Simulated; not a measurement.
**Optical response of a layer of ZrSe2 (model structure)**

Aim: how much light one layer of ZrSe2 (model structure) absorbs, and at which energies. The structure is a model built here, which may or may not match a known phase.

Calculated with an electronic-structure code; DFT, PBE, plane-wave PAW, default files, scalar-relativistic, independent-particle optical response without local fields.

## (1) Starting point

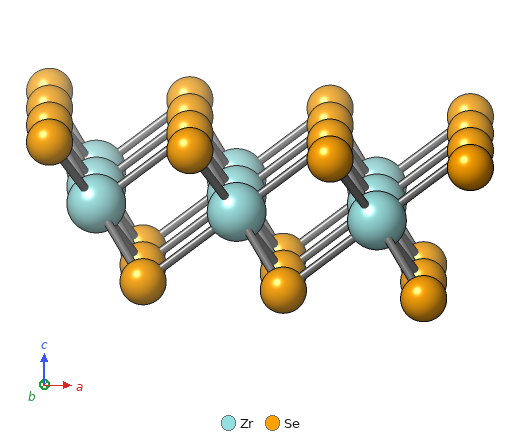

Start, viewed nearly edge on; zirconium light teal, selenium orange. 3×3×1 cells are drawn. Bonds to atoms that aren't drawn are left out. Some periodic images of atoms are drawn too.

The cell holds 3 atoms: 1 Zr and 2 Se. Its edges and angles: a = 3.655 Å, b = 3.655 Å, c = 30.136 Å, α = 90.0°, β = 90.0°, γ = 120.0°. All Ti replaced by Zr in a single layer of TiSe2. Vacuum lies along c. The height across the vacuum is the one that the program set for its solve, not the one typed.

## (2) Relaxation

The structure was built or cut out here, so it is relaxed before any spectrum is computed.

This step: DFT, PBE, plane-wave PAW, default files, scalar-relativistic, relaxation.

File input.yaml:

```yaml
crystal:
  lattice:
    - [3.65534, 0.0, 0.0]
    - [-1.82767, 3.1656173, 0.0]
    - [0.0, 0.0, 19.0644416]
  atoms:
    - { symbol: Zr, position: [0.33333333, 0.66666667, 0.5] }
    - { symbol: Se, position: [0.0, 0.0, 0.58308312] }
    - { symbol: Se, position: [0.66666667, 0.33333333, 0.41691688] }
  periodic: [true, true, false]
kpoints:
  mp_grid: { grid: [8, 8, 1] }
scf:
  occupations: { method: fermi_dirac, width: 0.05 }
hamiltonian:
  xc: pbe
  pseudopotentials: { kind: paw }
output:
  forces: true
  stress: true
relax:
  f_tol: 0.02
  max_steps: 50
  cell: {}
```

Launch:

```bash
dft run input.yaml --threads 4 --pin off --max-ram 8192MiB --backend cpu --events-out ev --progress --plain --runs-dir out
```

Numbers of over 12 decimals in the logs are rounded to 6 here.

Output:

```text
Warning: crystal.periodic: the lattice vector that does not repeat stood 0.000° off the slab's normal, 19.064 Å along it as the deck builds it. The run solves the slab on a vector along the normal, 30.136 Å long, with every atom where it was (on the deck's vector they left 15.90 Å outside them, and the widest stretch free of ions among them is 1.58 Å). A fractional position that the run reports is one of the run's ce [...]
crystal.periodic: the lattice vector that does not repeat stood 0.000° off the slab's normal, 19.064 Å along it as the deck builds it. The run solves the slab on a vector along the normal, 30.136 Å long, with every atom where it was (on the deck's vector they left 15.90 Å outside them, and the widest stretch free of ions among them is 1.58 Å). A fractional position that the run reports is one of the run's cell, which [...]
Engine: dft, x86_64-unknown-linux-gnu
Pseudopotentials: kind: paw
Pseudopotential: Zr, paw, valence charge 12, recommended cutoff 420 eV (normal), Zr.paw
Pseudopotential: Se, paw, valence charge 16, recommended cutoff 420 eV (normal), Se.paw
Functional definition: PBE
  parameter kappa = 0.804
  parameter beta = 0.066725
  exchange = pbe_x(kappa = kappa, mu = beta*pi^2/3)
  correlation = pbe_c(beta = beta)
Crystal: 3 atoms, lattice volume = 348.713 Å³
Basis set: ecut = 420 eV, 6701 PW (Γ), exchange–correlation on 50×50×432 points (8 copies of the dense FFT grid, shifted against one another)
Bands: 27, of which v1, the nominal top of the filled ones, is band 22 counted from 1 (21 counted from 0)
Symmetry: 12 space group operations
Space group: P-3m1 (ITA 164), of the structure as read, at distance tolerance 7.0e-5 Å
k-points: 10 of 64
Non-local potential: Zr, projectors of the file, l = 0: 3, l = 1: 2, l = 2: 2, l = 3: 2
Non-local potential: Se, projectors of the file, l = 0: 2, l = 1: 2, l = 2: 3, l = 3: 1
PAW form: soft (Blöchl's): semilocal exchange-correlation on the pseudo side does not see the compensation charge
PAW one-centre angular grid: Zr, 590 points (default); XC on 64 Gauss nodes
PAW one-centre angular grid: Se, 590 points (default); XC on 64 Gauss nodes
Initial density: superposition of atomic densities (neutral atoms: chi_scale 0, normalization atom), corrected by the library's trained network
Initial wavefunctions: pseudopotential atomic-orbital guess
Functional: x = pbe(κ = 0.804, μ = 0.219515), c = pbe(β = 0.066725)
SCF iter   1: F=—  HF=-15125.923137 eV  |F-HF|=—  |Δ(HF+E_count)|=         —  Δρ=6.20e-4  dr2=1.50e-3  ethr=1.77e-3  ⟨swp⟩=11.4  Hψ=1562  notcnv=0
preconditioner: auto → LDOS  [insulator: Δε(μ)=0.163 eV  Ē_g=8.160 eV  σ=0.050 eV  W_gap=0.66  n_scr=18 (ndim 8)  ℏωp=8.0 eV  f_vac=0.773  D(μ)=0.45/eV (n_scr^D=4)  ε∞_Penn≈2.0  β→1.0]
SCF iter   2: F=—  HF=-15125.921479 eV  |F-HF|=—  |Δ(HF+E_count)|=   1.66e-3  Δρ=3.94e-4  dr2=3.65e-3  ethr=3.41e-6  ⟨swp⟩=4.6  Hψ=853  notcnv=0  defer=2
SCF iter   3: F=—  HF=-15125.920853 eV  |F-HF|=—  |Δ(HF+E_count)|=   6.26e-4  Δρ=2.15e-4  dr2=5.93e-4  ethr=3.41e-6  ⟨swp⟩=3.2  Hψ=445  notcnv=0  defer=2
SCF iter   4: F=—  HF=-15125.920764 eV  |F-HF|=—  |Δ(HF+E_count)|=   8.94e-5  Δρ=3.47e-5  dr2=8.64e-6  ethr=1.35e-6  ⟨swp⟩=2.4  Hψ=346  notcnv=0  defer=2
SCF iter   5: F=—  HF=-15125.920841 eV  |F-HF|=—  |Δ(HF+E_count)|=   7.68e-5  Δρ=1.19e-5  dr2=1.36e-6  ethr=1.96e-8  ⟨swp⟩=4.3  Hψ=638  notcnv=0  defer=2
SCF iter   6: F=-15125.920841 eV  HF=-15125.920841 eV  |F-HF|=2.85e-8  |Δ(HF+E_count)|=   1.46e-7  Δρ=1.18e-6  dr2=1.08e-8  ethr=2.27e-10  ⟨swp⟩=6.2  Hψ=1343  notcnv=0
SCF 1 converged in 6 iterations: F = -15125.920841 eV  dr2 = 1.08e-8
  greatest PAW one-centre occupation: 1.000 electrons in one spin orbital (limit 2), on the Se atom at site 2 (counted from 0), in its partial waves of l = 2
relax step   1: F+E_penalty+E_count = -15125.92084114 eV  Δ(F+E_penalty+E_count) = +0.000e0 eV  max|allowed force component| = 7.093e-1 eV/Å  Δτ_max = 0.0000 Å  P = +5.039 N/m  Ω = 348.713 Å³  fix = [c, alpha, beta]  reactions: c +0.000 N/m  (6 SCF iters, dr2 threshold 1.00e-7 eV, accepted)
Crystal: 3 atoms, lattice volume = 374.393 Å³
Basis set: ecut = 420 eV, 7349 PW (Γ), exchange–correlation on 50×50×432 points (8 copies of the dense FFT grid, shifted against one another)
Initial density: handed on by an earlier stage of this run
Initial wavefunctions: those handed on with the density
iter 1 solved again at ethr=1.04e-3 eV; its pass at ethr=3.10e-3 eV (dr2=4.59e-1 eV) is discarded
SCF iter   1: F=—  HF=-15126.034554 eV  |F-HF|=—  |Δ(HF+E_count)|=         —  Δρ=4.76e-3  dr2=4.58e-1  ethr=1.04e-3  ⟨swp⟩=2.0  Hψ=1701  notcnv=0
preconditioner: auto → Resta (q_TF=auto, 1.909 Å⁻¹)  ε∞=2.0  [insulator: Δε(μ)=0.427 eV  Ē_g=7.674 eV  σ=0.050 eV  W_gap=0.97  n_scr=18 (ndim 8)  ℏωp=7.7 eV  f_vac=0.767  D(μ)=0.04/eV (n_scr^D=0)  ε∞_Penn≈2.0  vacuum switching on, ρ_ref=4.3e-3 e/Å³]
SCF iter   2: F=—  HF=-15126.018494 eV  |F-HF|=—  |Δ(HF+E_count)|=   1.61e-2  Δρ=5.48e-3  dr2=3.91e-1  ethr=1.04e-3  ⟨swp⟩=4.1  Hψ=504  notcnv=0
preconditioner: auto → LDOS  [insulator: Δε(μ)=0.496 eV  Ē_g=7.306 eV  σ=0.050 eV  W_gap=0.66  n_scr=18 (ndim 8)  ℏωp=7.7 eV  f_vac=0.768  D(μ)=0.88/eV (n_scr^D=6)  ε∞_Penn≈2.1  β→1.0]
SCF iter   3: F=—  HF=-15125.962094 eV  |F-HF|=—  |Δ(HF+E_count)|=   5.64e-2  Δρ=6.36e-4  dr2=2.36e-3  ethr=8.89e-4  ⟨swp⟩=3.0  Hψ=469  notcnv=0
SCF iter   4: F=—  HF=-15125.959612 eV  |F-HF|=—  |Δ(HF+E_count)|=   2.48e-3  Δρ=2.53e-4  dr2=2.19e-4  ethr=5.37e-6  ⟨swp⟩=3.7  Hψ=636  notcnv=0
SCF iter   5: F=—  HF=-15125.959676 eV  |F-HF|=—  |Δ(HF+E_count)|=   6.38e-5  Δρ=9.11e-5  dr2=3.22e-5  ethr=4.99e-7  ⟨swp⟩=3.0  Hψ=560  notcnv=0
SCF iter   6: F=—  HF=-15125.959678 eV  |F-HF|=—  |Δ(HF+E_count)|=   2.27e-6  Δρ=3.24e-5  dr2=5.26e-6  ethr=7.32e-8  ⟨swp⟩=2.8  Hψ=403  notcnv=0
SCF iter   7: F=-15125.959679 eV  HF=-15125.959679 eV  |F-HF|=8.30e-9  |Δ(HF+E_count)|=   1.03e-6  Δρ=4.66e-6  dr2=7.71e-8  ethr=6.82e-10  ⟨swp⟩=5.9  Hψ=1424  notcnv=0
SCF 2 converged in 7 iterations: F = -15125.959679 eV  dr2 = 7.71e-8
relax step   2: F+E_penalty+E_count = -15125.95967919 eV  Δ(F+E_penalty+E_count) = -3.884e-2 eV  max|allowed force component| = 9.389e-1 eV/Å  Δτ_max = 0.1047 Å  P = -1.648 N/m  Ω = 374.393 Å³  energy of the carried Pulay correction = -6.040e-4 eV  fix = [c, alpha, beta]  reactions: c -0.000 N/m  (7 SCF iters, dr2 threshold 3.00e-7 eV, accepted)
Crystal: 3 atoms, lattice volume = 382.474 Å³
Basis set: ecut = 420 eV, 7469 PW (Γ), exchange–correlation on 50×50×432 points (8 copies of the dense FFT grid, shifted against one another)
iter 1 solved again at ethr=7.72e-5 eV; its pass at ethr=3.10e-3 eV (dr2=3.39e-2 eV) is discarded
SCF iter   1: F=—  HF=-15126.063514 eV  |F-HF|=—  |Δ(HF+E_count)|=         —  Δρ=2.26e-3  dr2=4.89e-2  ethr=7.72e-5  ⟨swp⟩=2.8  Hψ=1771  notcnv=0
eigensolver tolerance schedule calibrated: the retry pair's looser diagonalisation under-reported the residual by θ = 0.31 (0.19/decade); ethr = c·dr2/N_el runs at the constant in force after the calibration composes with the one it found (an armed cap, an earlier calibration), c = 2.8e-2
preconditioner: auto → Resta (q_TF=auto, 1.903 Å⁻¹)  ε∞=2.0  [insulator: Δε(μ)=0.523 eV  Ē_g=7.627 eV  σ=0.050 eV  W_gap=0.99  n_scr=24 (ndim 8)  ℏωp=7.6 eV  f_vac=0.776  D(μ)=0.02/eV (n_scr^D=0)  ε∞_Penn≈2.0  vacuum switching on, ρ_ref=4.2e-3 e/Å³]
SCF iter   2: F=—  HF=-15126.057983 eV  |F-HF|=—  |Δ(HF+E_count)|=   5.53e-3  Δρ=1.47e-3  dr2=1.91e-2  ethr=3.06e-5  ⟨swp⟩=3.0  Hψ=541  notcnv=0
SCF iter   3: F=—  HF=-15126.054832 eV  |F-HF|=—  |Δ(HF+E_count)|=   3.15e-3  Δρ=6.94e-4  dr2=1.96e-3  ethr=1.20e-5  ⟨swp⟩=3.0  Hψ=496  notcnv=0
SCF iter   4: F=—  HF=-15126.054649 eV  |F-HF|=—  |Δ(HF+E_count)|=   1.83e-4  Δρ=1.78e-4  dr2=1.21e-4  ethr=1.23e-6  ⟨swp⟩=3.3  Hψ=560  notcnv=0
SCF iter   5: F=—  HF=-15126.054727 eV  |F-HF|=—  |Δ(HF+E_count)|=   7.79e-5  Δρ=4.51e-5  dr2=9.04e-6  ethr=7.60e-8  ⟨swp⟩=3.0  Hψ=555  notcnv=0
SCF iter   6: F=-15126.054729 eV  HF=-15126.054729 eV  |F-HF|=3.70e-7  |Δ(HF+E_count)|=   1.30e-6  Δρ=7.71e-6  dr2=2.64e-7  ethr=1.88e-10  ⟨swp⟩=5.2  Hψ=1493  notcnv=0
SCF 3 converged in 6 iterations: F = -15126.054729 eV  dr2 = 2.64e-7
relax step   3: F+E_penalty+E_count = -15126.05472900 eV  Δ(F+E_penalty+E_count) = -9.505e-2 eV  max|allowed force component| = 3.842e-3 eV/Å  Δτ_max = 0.1196 Å  P = -0.551 N/m  Ω = 382.474 Å³  energy of the carried Pulay correction = -7.854e-4 eV  fix = [c, alpha, beta]  reactions: c -0.000 N/m  (6 SCF iters, dr2 threshold 3.00e-7 eV, accepted)
[...]
relax step   4: F+E_penalty+E_count = -15126.05790832 eV  Δ(F+E_penalty+E_count) = -3.179e-3 eV  max|allowed force component| = 3.563e-3 eV/Å  Δτ_max = 0.0103 Å  P = -0.052 N/m  Ω = 377.596 Å³  energy of the carried Pulay correction = -6.764e-4 eV  fix = [c, alpha, beta]  reactions: c -0.000 N/m  (5 SCF iters, dr2 threshold 3.00e-7 eV, accepted)
[...]
relax step   5: F+E_penalty+E_count = -15126.05795798 eV  Δ(F+E_penalty+E_count) = -4.966e-5 eV  max|allowed force component| = 1.687e-4 eV/Å  Δτ_max = 0.0016 Å  P = -0.003 N/m  Ω = 377.049 Å³  energy of the carried Pulay correction = -6.641e-4 eV  fix = [c, alpha, beta]  reactions: c -0.000 N/m  (5 SCF iters, dr2 threshold 3.88e-9 eV, accepted)
Basis set: ecut = 420 eV, 7373 PW (Γ), exchange–correlation on 54×54×432 points (8 copies of the dense FFT grid, shifted against one another)
Initial wavefunctions: pseudopotential atomic-orbital guess (no wavefunctions were taken with the density)
iter 1 solved again at ethr=8.70e-7 eV; its pass at ethr=3.10e-3 eV (dr2=3.83e-4 eV) is discarded
SCF iter   1: F=—  HF=-15126.041079 eV  |F-HF|=—  |Δ(HF+E_count)|=         —  Δρ=3.94e-4  dr2=1.54e-5  ethr=8.70e-7  ⟨swp⟩=5.5  Hψ=2377  notcnv=0
preconditioner: auto → Resta (q_TF=auto, 1.907 Å⁻¹)  ε∞=2.0  [insulator: Δε(μ)=0.507 eV  Ē_g=7.732 eV  σ=0.050 eV  W_gap=0.99  n_scr=18 (ndim 8)  ℏωp=7.6 eV  f_vac=0.773  D(μ)=0.02/eV (n_scr^D=0)  ε∞_Penn≈2.0  vacuum switching on, ρ_ref=4.3e-3 e/Å³]
SCF iter   2: F=—  HF=-15126.052511 eV  |F-HF|=—  |Δ(HF+E_count)|=   1.14e-2  Δρ=1.98e-4  dr2=3.46e-6  ethr=3.50e-8  ⟨swp⟩=3.8  Hψ=539  notcnv=0
SCF iter   3: F=—  HF=-15126.058348 eV  |F-HF|=—  |Δ(HF+E_count)|=   5.84e-3  Δρ=3.04e-5  dr2=3.64e-7  ethr=7.85e-9  ⟨swp⟩=3.9  Hψ=490  notcnv=0
SCF iter   4: F=—  HF=-15126.058618 eV  |F-HF|=—  |Δ(HF+E_count)|=   2.70e-4  Δρ=6.75e-6  dr2=2.75e-7  ethr=8.27e-10  ⟨swp⟩=3.6  Hψ=528  notcnv=0
SCF iter   5: F=—  HF=-15126.058635 eV  |F-HF|=—  |Δ(HF+E_count)|=   1.73e-5  Δρ=2.27e-6  dr2=5.69e-8  ethr=6.25e-10  ⟨swp⟩=2.7  Hψ=388  notcnv=0
SCF iter   6: F=—  HF=-15126.058637 eV  |F-HF|=—  |Δ(HF+E_count)|=   1.08e-6  Δρ=5.81e-7  dr2=1.97e-9  ethr=1.29e-10  ⟨swp⟩=2.7  Hψ=376  notcnv=0
SCF iter   7: F=—  HF=-15126.058637 eV  |F-HF|=—  |Δ(HF+E_count)|=   3.23e-7  Δρ=1.63e-7  dr2=2.43e-10  ethr=4.49e-12  ⟨swp⟩=3.1  Hψ=445  notcnv=0
SCF iter   8: F=-15126.058637 eV  HF=-15126.058637 eV  |F-HF|=2.69e-10  |Δ(HF+E_count)|=   8.43e-9  Δρ=4.11e-8  dr2=9.16e-12  ethr=1.00e-12  ⟨swp⟩=8.0  Hψ=1716  notcnv=0
SCF 6 converged in 8 iterations: F = -15126.058637 eV  dr2 = 9.16e-12
relax step   6: F+E_penalty+E_count = -15126.05863685 eV  Δ(F+E_penalty+E_count) = -6.789e-4 eV  max|allowed force component| = 3.024e-4 eV/Å  Δτ_max = 0.0000 Å  P = -0.003 N/m  Ω = 377.049 Å³  fix = [c, alpha, beta]  reactions: c -0.000 N/m  stress off target by 3.00e-3 N/m on what of the cell is left free  SCF on the basis re-selected at this cell (its energy is not comparable with the rows above)  (8 SCF iters)
basis re-selected at this cell: Δ(F+E_penalty+E_count) = -6.789e-4 eV, ΔP = +0.000 N/m vs the last step (what re-selecting the basis moved, of the pressure what is left beyond the Pulay correction that the steps carried, after the strain that the cell walked since its last selection, with what the two solves' SCF thresholds leave and, on support functions, any second-order correction that the steps lacked; it is no measure of the basis error at this ecutwfc). The dense FFT grid was sized anew with the basis: this SCF ran on 27×27×216 points, the steps before it on 25×25×216, so part of this shift can come from that change (see relax.cell in the input reference). [rest of the remark cut]
SCF converged after 8 iterations
Free energy (F): -15126.058637 eV
Harris-Foulkes:  -15126.058637 eV  (|F-HF|=2.69e-10)
Internal energy: -15126.058299 eV  (E = F + TS)
E sigma→0 (E₀):  -15126.058468 eV
Entropy (-TS):   -0.000338 eV (-0.113 meV/atom)
Fermi energy:    -5.389884 eV
--- Per-component energies (eV) ---
  E_band       = -1523.581378
  E_kinetic    = 569.051856
  E_local      = -88036.418154  (includes V_loc(G=0)·N_el)
  E_nonlocal   = -1114.136129
  E_hartree    = 43543.077264
  E_xc         = -370.644424
  E_vxc        = -387.875534  (∫ρ·V_xc dr)
  E_paw        = -6775.271259  (= ΣΔE_a)
  E_vpaw       = 359.643569  (= ΣTr[D̂ρ^β])
  E_aug_tail   = -0.001169  (compensation charges beyond the density's cutoff)
  E_ewald      = 37058.283716
  E_smearing   = -0.000338  (= −TS)
  E_closure    = 0.000000  (closes the sum)
  Σ components = -15126.058637   (vs F -15126.058637, Δ=0.00e0)
--- Forces (eV/Å), atoms counted from 1 ---
  atom   1  Zr     0.00000000     0.00000000     0.00000000
  atom   2  Se     0.00000000     0.00000000    -0.00030238
  atom   3  Se    -0.00000000    -0.00000000     0.00030238
  max |Σ_I F_I| component: 4.63e-18 eV/Å
--- 2D stress c σ (N/m, compression-positive) ---
       -0.002999      -0.000000       0.000000
       -0.000000      -0.002999      -0.000000
        0.000000      -0.000000      -0.000000
  P = ½ c Tr σ = -0.0030 N/m
--- Relaxed structure (5 steps of the walk, 5 accepted, 1 SCFs on fresh bases) ---
  F+E_penalty+E_count = -15126.05863685 eV   max|allowed force component| = 3.024e-4 eV/Å   (the final SCF, on the basis selected at the relaxed cell)
  cell:  # Å, volume = 377.0488 Å³
    - [3.800954, 0.0, 0]
    - [-1.900477, 3.291723, 0]
    - [0, 0, 30.135733]
  atoms:
    - { symbol: Zr, position: [0.333333, 0.666667, 0.316310] }
    - { symbol: Se, position: [0, 0, 0.368772] }
    - { symbol: Se, position: [0.666667, 0.333333, 0.263848] }
```

Run time: 5.4 s. Hardware: 4 threads of AMD EPYC 9R45, shared host; peak memory 0.79 GiB.

With the open boundary the program solves in a cell lengthened to 30.1 Å along the normal; volumes below are of that cell.

The steps of the relaxation:

```tsv
step	energy less that of the first step (eV)	largest force component (eV/Å)	volume (Å³)
1	0.0000	0.7093	348.71
2	-0.0388	0.9389	374.39
3	-0.1339	0.0038	382.47
4	-0.1371	0.0036	377.60
5	-0.1371	0.0002	377.05
6*	-0.1378	0.0003	377.05
```

Relaxation steps marked * repeat the geometry before them on a plane-wave basis chosen anew for their cell, so energy and pressure can jump there.

Forces are held to the 12 operations that the run works with; a distortion that breaks them can't arise in this run.

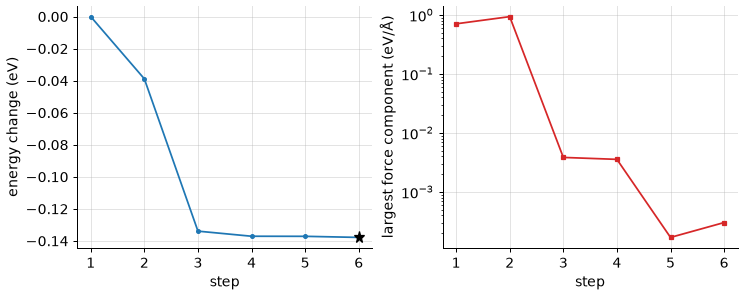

Energy and largest force along the relaxation. Stars mark steps on a basis chosen anew.

```tsv
cell as run	before	after	change
a (Å)	3.655	3.801	+4.0 %
b (Å)	3.655	3.801	+4.0 %
```

Final coordinates:

```xyz
3
Lattice="3.8010 0.0000 0.0000 -1.9005 3.2917 0.0000 0.0000 0.0000 30.1357" Properties=species:S:1:pos:R:3
Zr    0.0000    2.1945    9.5322
Se    0.0000    0.0000   11.1132
Se    1.9005    1.0972    7.9512
```

The relaxation ends with a largest force component of 3.0e-4 eV/Å.

## (3) Ground state and bands

First the ground state: is it a metal or has it a gap?

This step: DFT, PBE, plane-wave PAW, default files, scalar-relativistic, ground state.

The cell differs from the one that the last finished run ended in (c 30.136 → 18.160 Å).

File input.yaml:

```yaml
crystal:
  lattice:
    - [3.8009539186, 0.0, 0.0]
    - [-1.9004769593, 3.2917226521, 0.0]
    - [0.0, 0.0, 18.16]
  atoms:
    - { symbol: Zr, position: [0.3333333333, 0.6666666667, 0.5] }
    - { symbol: Se, position: [0.0, 0.0, 0.5870583617] }
    - { symbol: Se, position: [0.6666666667, 0.3333333333, 0.4129416383] }
kpoints:
  mp_grid: { grid: [8, 8, 1] }
  band_path:
    path:
      - [0.0, 0.0, 0.0]
      - [0.5, 0.0, 0.0]
      - [0.33333333, 0.33333333, 0.0]
      - [0.0, 0.0, 0.0]
    npoints: 20
scf:
  occupations: { method: fermi_dirac, width: 0.05 }
  n_extra_bands: 7
hamiltonian:
  xc: pbe
  pseudopotentials: { kind: paw }
output:
  forces: true
  stress: true
  populations: true
  write_bands: true
```

Output:

```text
[...]
Crystal: 3 atoms, lattice volume = 227.212 Å³
Basis set: ecut = 420 eV, 4417 PW (Γ), exchange–correlation on 54×54×250 points (8 copies of the dense FFT grid, shifted against one another)
Bands: 29, of which v1, the nominal top of the filled ones, is band 22 counted from 1 (21 counted from 0)
Symmetry: 12 space group operations
[...]
k-points: 10 of 64
[...]
SCF iter   1: F=—  HF=-15126.058151 eV  |F-HF|=—  |Δ(HF+E_count)|=         —  Δρ=7.52e-4  dr2=2.05e-3  ethr=1.77e-3  ⟨swp⟩=7.4  Hψ=1333  notcnv=0
[...]
SCF iter   6: F=-15126.058634 eV  HF=-15126.058634 eV  |F-HF|=5.39e-9  |Δ(HF+E_count)|=   1.88e-7  Δρ=1.72e-6  dr2=6.97e-9  ethr=2.27e-10  ⟨swp⟩=11.7  Hψ=1464  notcnv=0
SCF 1 converged in 6 iterations: F = -15126.058634 eV  dr2 = 6.97e-9
[...]
NSCF: frozen V_eff on 61 k-points
SCF converged after 6 iterations
Free energy (F): -15126.058634 eV
[...]
Internal energy: -15126.058297 eV  (E = F + TS)
E sigma→0 (E₀):  -15126.058466 eV
Entropy (-TS):   -0.000338 eV (-0.113 meV/atom)
Fermi energy:    -0.533592 eV
[...]
--- Forces (eV/Å), atoms counted from 1 ---
  atom   1  Zr     0.00000000     0.00000000     0.00000000
  atom   2  Se     0.00000000    -0.00000000    -0.00031572
  atom   3  Se     0.00000000     0.00000000     0.00031572
  max |Σ_I F_I| component: 6.31e-29 eV/Å
--- Stress (GPa, compression-positive) ---
       -0.001655      -0.000000       0.000000
        0.000000      -0.001655       0.000000
        0.000000       0.000000      -0.000725
  P = ⅓ Tr σ = -0.0013 GPa (-0.013 kbar)
--- Band table (eV; the first three rows and the last of 10) ---
  k-point 0: bands = [... 18 lower, -3.2535, -1.8723, -0.7710, -0.7710, 0.3553, 0.3553, 0.9469, 3.7170, ... 3 higher]
  k-point 1: bands = [... 18 lower, -3.1829, -1.8333, -1.5509, -1.2274, 0.3973, 0.8601, 1.2629, 3.0051, ... 3 higher]
  k-point 2: bands = [... 18 lower, -3.2400, -3.0807, -1.7149, -1.5366, 0.1021, 1.4410, 1.7015, 2.9054, ... 3 higher]
  k-point 9: bands = [... 18 lower, -3.6442, -2.9828, -2.9226, -2.5097, 0.9041, 1.6859, 1.7668, 3.3401, ... 3 higher]
--- Löwdin populations: 3 sites ---
  site symbol       q [e]
     0     Zr     11.2400
     1     Se     16.3134
     2     Se     16.3134
  spilling = 0.003027 (of n_electrons = 44.000000)
```

It took 2.2 s on 4 threads; peak memory 0.66 GiB.

This step gave:

- free energy: -15126.0586 eV
- Fermi energy: -0.5336 eV
- gap by band count: 0.5072 eV
- electrons: 44
- symmetry operations: 12
- gap on the path: 0.5072 eV
- least direct gap on the path: 1.126 eV

There is a gap, 0.51 eV on the path, so no carriers' term is needed.

The electronic bands at the labelled points (eV, zero at the Fermi level; v1 is the highest filled band, c1 the lowest empty one):

```tsv
point	v4	v3	v2	v1	c1	c2	c3	c4
Γ	-2.72	-1.34	-0.24	-0.24	0.89	0.89	1.48	4.25
M	-2.73	-2.65	-1.71	-1.28	0.27	2.35	2.70	4.50
K	-3.62	-2.32	-2.32	-2.18	1.61	2.19	2.19	4.15
Γ	-2.72	-1.34	-0.24	-0.24	0.89	0.89	1.48	4.25
```

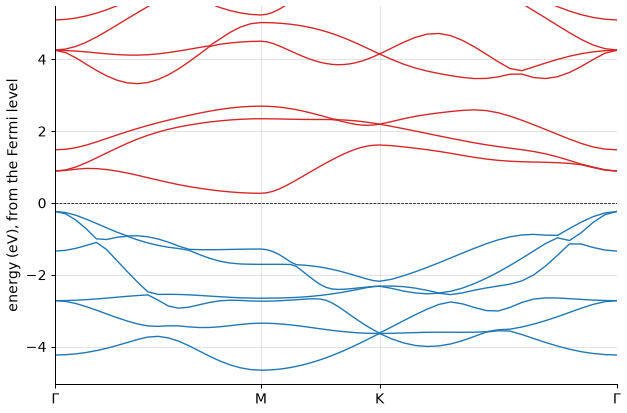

Electronic bands along the path; lines of filled and empty bands in two colours.

[end of part 1 of 2]

[Logs are printed without paths, hosts, clocks, repeated set-up lines and the standing remarks that a program may print on its own settings, such as how far it seeks lower states.]

[Hosts, paths, dates, database ids (printed as entryN), source tags and the programs' standing remarks are cut or masked in the printed files.]
